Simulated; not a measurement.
This input was run:

```
crystal:
  lattice:
    - [3.4959467809, 0.0, 0.0]
    - [-1.7479733904, 3.0275787226, 0.0]
    - [0.0, 0.0, 8.3353049691]
  atoms:
    - { symbol: Mg, position: [0.0, 0.0, 0.0] }
    - { symbol: Ni, position: [0.3333333333, 0.6666666667, 0.6631214911] }
    - { symbol: Ni, position: [0.6666666667, 0.3333333333, 0.3368785089] }
    - { symbol: S, position: [0.6666666667, 0.3333333333, 0.8059283788] }
    - { symbol: S, position: [0.0, 0.0, 0.5] }
    - { symbol: S, position: [0.3333333333, 0.6666666667, 0.1940716212] }
basis:
  ecutwfc: 420
kpoints:
  mp_grid: { grid: [12, 12, 6] }
  band_path:
    path:
      - [[0.0, 0.0, 0.0], [0.5, 0.0, 0.0], [0.33333333, 0.33333333, 0.0], [0.0, 0.0, 0.0], [0.0, 0.0, 0.5], [0.5, 0.0, 0.5], [0.33333333, 0.33333333, 0.5], [0.0, 0.0, 0.5]]
      - [[0.5, 0.0, 0.5], [0.5, 0.0, 0.0]]
      - [[0.33333333, 0.33333333, 0.5], [0.33333333, 0.33333333, 0.0]]
    npoints: 14
hamiltonian:
  xc: pbe
scf:
  occupations: { method: gaussian, width: 0.1 }
  n_extra_bands: 15
output:
  forces: true
  stress: true
  eigenvalues: true
  populations: true
  dos: { projected: true, de: 0.02, nscf_kmesh: { grid: [15, 15, 8] } }
  bader: true
```

Launched with:
```bash
dft run input.yaml --threads 1 --pin off --max-ram 2560MiB --backend cpu --events-out ev --progress --plain --runs-dir out
```

What Bader charges does it give?

The Bader charges are Mg +1.64 e, Ni +0.60 e and S from −1.15 to −0.55 e. Summed over the cell, Mg gives up most (1.6 e) and S takes most (2.8 e). The charges of the S atoms differ by up to 0.59 e, so they sit on unlike sites. S has the largest basins, 20.4 Å³ on average, and Mg the smallest, 5.9 Å³.

The structure is an invented one, so it need not be a known or stable phase.

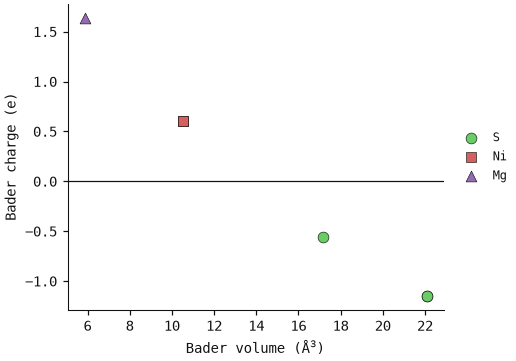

Bader charges of the atoms (positive: electrons lost), against the volumes of their basins.

The PBE single point behind this (6 atoms in its input) took 46 s (wall time) on one thread of AMD EPYC 9B45 (Zen 5), with a peak memory of 0.75 GiB. The host was shared, and the program was a development build.
